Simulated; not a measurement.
**GaH− (doublet): correlated methods under varied settings at distance Ga1–H2 = 2.747 Å**

Aim: run GaH− (doublet) at one geometry under a spread of methods and options, and see what each costs and gives.

The runs use an electronic-structure code, Gaussian basis; the settings change from run to run.

13 further runs of the same task are left out: 11 that didn't finish, 2 set aside as unsound or not needed.

## 1. The system

The geometry derives from a PBE0/def2-TZVPD stationary point (not a proven minimum). One bond is set to the value named and the two fragments are kept rigid. No spin-orbit coupling is included. The filled d shell of Ga may be among the frozen orbitals whatever the setting's name suggests; the logs give the count.

2 atoms, charge -1, spin multiplicity 2.

Atoms are counted from 1 here; the program's logs count them from 0.

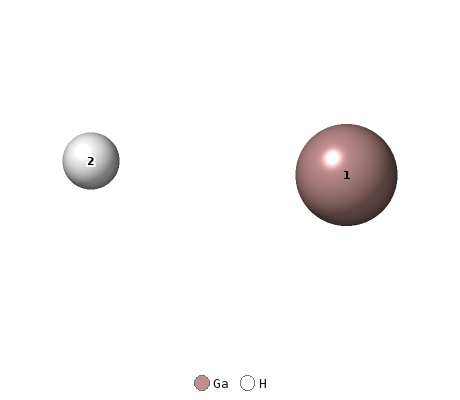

The geometry (gallium pink, hydrogen white); atoms are numbered from 1 in the order of the file.

Geometry (Å):

```xyz
2
GaH
Ga    0.00000    0.00000    0.00000
H     0.00000    0.00000    2.74700
```

## 2. BCCD on UHF/6-31G*

in.yaml reads:

```yaml
crystal:
  periodic: [false, false, false]
  atoms:
    - {symbol: Ga, position_ang: [0.000000, 0.000000, 0.000000]}
    - {symbol: H, position_ang: [0.000000, 0.000000, 2.747000]}
basis:
  gaussian: {orbitals: "6-31G*"}
total_charge: -1
magnetization: {spin_polarized: true, initial_magnetization: 1}
correlation: {method: bccd, electrons: outside_noble_gas, diis_vectors: 1}
```

Started as:

```
> dft run in.yaml --threads 1 --pin off --events-out ev --progress --plain --max-ram 2393MiB
```

The program printed, cut to the lines that bear on the results:

```text
Functional definition: HF
  name "HF"
  cite "Fock, Z. Phys. 61, 126 (1930) doi:10.1007/BF01340294"
  parent pbe
[...]
344 factors; integrals over basis functions are off by at most 5.3e-4 eV
[...]
mean field -52339.95892234 eV, -1923.4580130976 hartree, gradient 5.7e-6 eV, S^2 1.097019; 18 other end points of the search recorded, 0 dependent functions left out
determinant -52339.95892234 eV, -1923.4580130976 hartree, with singles and doubles -52341.81960410 eV, -1923.5263918913 hartree
determinant -52339.24310030 eV, -1923.4317071229 hartree, with singles and doubles -52340.57996121 eV, -1923.4808358550 hartree
determinant -52338.95826443 eV, -1923.4212395978 hartree, with singles and doubles -52340.37673924 eV, -1923.4733675857 hartree
determinant -52338.37943021 eV, -1923.3999678326 hartree, with singles and doubles -52340.14033609 eV, -1923.4646799298 hartree
determinant -52338.25742061 eV, -1923.3954840625 hartree, with singles and doubles -52339.58161586 eV, -1923.4441473402 hartree
determinant -52338.07126274 eV, -1923.3886428869 hartree, with singles and doubles -52339.78612621 eV, -1923.4516629571 hartree
determinant -52336.63177917 eV, -1923.3357428413 hartree, with singles and doubles -52339.19366123 eV, -1923.4298902705 hartree
14 core orbitals not correlated: weight in the atoms' cores, before any rotation towards them, 1.000 or more for the frozen orbitals, at most 0.000 for the correlated occupied ones
reference -52339.95892234 eV, -1923.4580130976 hartree; 3, 2 occupied and 20, 21 virtual orbitals, 344 factors
second order -1.14380155 eV of doubles, -0.00000000 eV of singles
cycle   1  -1.89441172 eV  change   -5.3e-2 eV  update   3.3e-2
[...]
cycle  19  -1.85933765 eV  change    1.7e-6 eV  update   2.1e-6
Total energy: -52341.81825999 eV, -1923.5263424958 hartree
```

Wall time 7 s (1 thread of Arm Neoverse V2, shared host).

From the report: ⟨S²⟩ of the determinant 1.097 (pure doublet: 0.75); correlation -1.8593 eV; largest double amplitude 0.18.

## 3. CCSD on UHF/aug-cc-pVDZ

in.yaml reads:

```yaml
crystal:
  periodic: [false, false, false]
  atoms:
    - {symbol: Ga, position_ang: [0.000000, 0.000000, 0.000000]}
    - {symbol: H, position_ang: [0.000000, 0.000000, 2.747000]}
basis:
  gaussian: {orbitals: aug-cc-pVDZ}
total_charge: -1
magnetization: {spin_polarized: true, initial_magnetization: 1}
correlation: {method: ccsd, electrons: all}
accuracy: high
scf: {lower_state_search: full}
```

Launched as before.

The program printed, cut to the lines that bear on the results:

```text
Functional definition: HF
  name "HF"
  cite "Fock, Z. Phys. 61, 126 (1930) doi:10.1007/BF01340294"
  parent pbe
[...]
798 factors; integrals over basis functions are off by at most 4.1e-9 eV
[...]
mean field -52347.04734945 eV, -1923.7185079892 hartree, gradient 7.6e-8 eV, S^2 0.864655; 23 other end points of the search recorded, 0 dependent functions left out
determinant -52347.04734945 eV, -1923.7185079892 hartree, with singles and doubles -52350.05357201 eV, -1923.8289846307 hartree
determinant -52346.24345657 eV, -1923.6889654709 hartree, with singles and doubles -52348.50500031 eV, -1923.7720756703 hartree
determinant -52346.19350431 eV, -1923.6871297590 hartree, with singles and doubles -52349.17593796 eV, -1923.7967321742 hartree
determinant -52346.05533657 eV, -1923.6820521883 hartree, with singles and doubles -52348.36269533 eV, -1923.7668460587 hartree
[...]
determinant -52345.25167315 eV, -1923.6525181024 hartree, with singles and doubles -52347.88575722 eV, -1923.7493189064 hartree
determinant -52345.24387581 eV, -1923.6522315552 hartree, with singles and doubles -52347.94865468 eV, -1923.7516303455 hartree
determinant -52345.16184290 eV, -1923.6492169015 hartree, with singles and doubles -52348.00933308 eV, -1923.7538602356 hartree
determinant -52344.90922547 eV, -1923.6399333822 hartree, with singles and doubles -52346.92296685 eV, -1923.7139370129 hartree
determinant -52343.99229756 eV, -1923.6062369030 hartree, with singles and doubles -52346.36914173 eV, -1923.6935843151 hartree
reference -52347.04734945 eV, -1923.7185079892 hartree; 17, 16 occupied and 28, 29 virtual orbitals, 798 factors
second order -2.28837382 eV of doubles, -0.00000000 eV of singles
cycle   1  -3.00530989 eV  change    9.1e-4 eV  update   3.6e-3
[...]
cycle  23  -3.00864323 eV  change   3.1e-10 eV  update   2.3e-9
Total energy: -52350.05599269 eV, -1923.8290735888 hartree
```

Run time: 23 s. Hardware: 1 thread of Arm Neoverse V2, shared host.

From the report: ⟨S²⟩ of the determinant 0.865 (pure doublet: 0.75); correlation -3.0086 eV; T1 0.020; largest double amplitude 0.09.

## 4. CCSDT(Q) on UHF/aug-cc-pVDZ

Edit in.yaml of step 3 so:

```diff
@@ -9,4 +9,4 @@
 magnetization: {spin_polarized: true, initial_magnetization: 1}
-correlation: {method: ccsd, electrons: all}
-accuracy: high
-scf: {lower_state_search: full}
+correlation: {method: ccsdt_q, electrons: outside_noble_gas}
+scf: {lower_state_search: off}
+output: {forces: true}
```

The command is unchanged.

The program printed, cut to the lines that bear on the results:

```text
Functional definition: HF
  name "HF"
  cite "Fock, Z. Phys. 61, 126 (1930) doi:10.1007/BF01340294"
  parent pbe
[...]
800 factors; integrals over basis functions are off by at most 1.4e-7 eV
[...]
mean field -52347.04734940 eV, -1923.7185079872 hartree, gradient 7.0e-6 eV, S^2 0.864653; 0 other end points of the search recorded, 0 dependent functions left out
14 core orbitals not correlated: weight in the atoms' cores, before any rotation towards them, 1.000 or more for the frozen orbitals, at most 0.000 for the correlated occupied ones
reference -52347.04734940 eV, -1923.7185079872 hartree; 3, 2 occupied and 28, 29 virtual orbitals, 800 factors
second order -1.59738940 eV of doubles, -0.00000000 eV of singles
cycle   1  -2.02584276 eV  change   -4.3e-1 eV  update   8.3e-2
[...]
cycle  24  -2.42354219 eV  change   -1.1e-8 eV  update   1.7e-7
perturbative correction -0.00303935 eV, -0.0001116939 hartree
[...]
Total energy: -52349.47393093 eV, -1923.8076832140 hartree
Atom 0 at     0.000000     0.000000     0.000000 Å, force     0.000000    -0.000000     0.942358 eV/Å
Atom 1 at     0.000000     0.000000     2.747000 Å, force     0.000000     0.000000    -0.942358 eV/Å
Dipole moment:    -0.000000    -0.000000    -1.265476 e Å
Checks for a lower state left out: starts, cluster_reference, orbital_swaps, neighbouring_geometries, increment
```

Wall time 17 s (1 thread of Arm Neoverse V2, shared host); peak memory 0.37 GiB.

From the report: ⟨S²⟩ of the determinant 0.865 (pure doublet: 0.75); correlation -2.4266 eV; T1 0.056; largest double amplitude 0.10.

## 5. All runs side by side

Where basis and cores are those of an earlier FCI/aug-cc-pVDZ run (-52349.4730 eV), and the state is the same kind, the miss against it is given.

```tsv
level	correlated	functions	energy (eV)	from FCI (meV)	time
BCCD on UHF/6-31G*	outside noble gas	37	-52341.8183		7 s
CCSD on UHF/aug-cc-pVDZ	all	45	-52350.0560		23 s
CCSDT(Q) on UHF/aug-cc-pVDZ	outside noble gas	45	-52349.4739	-0.9	17 s
```

## 6. Outcome

| quantity | value |
| --- | --- |
| runs | 3 |
| quickest | BCCD on UHF/6-31G*, 7 s |
| slowest | CCSD on UHF/aug-cc-pVDZ, 23 s |

**Reading.** Total energies in different bases, with other cores or another treatment of relativity can't be set against each other. CCSD on UHF/aug-cc-pVDZ took 3 times as long as BCCD on UHF/6-31G*; the jobs differ in more than the method.
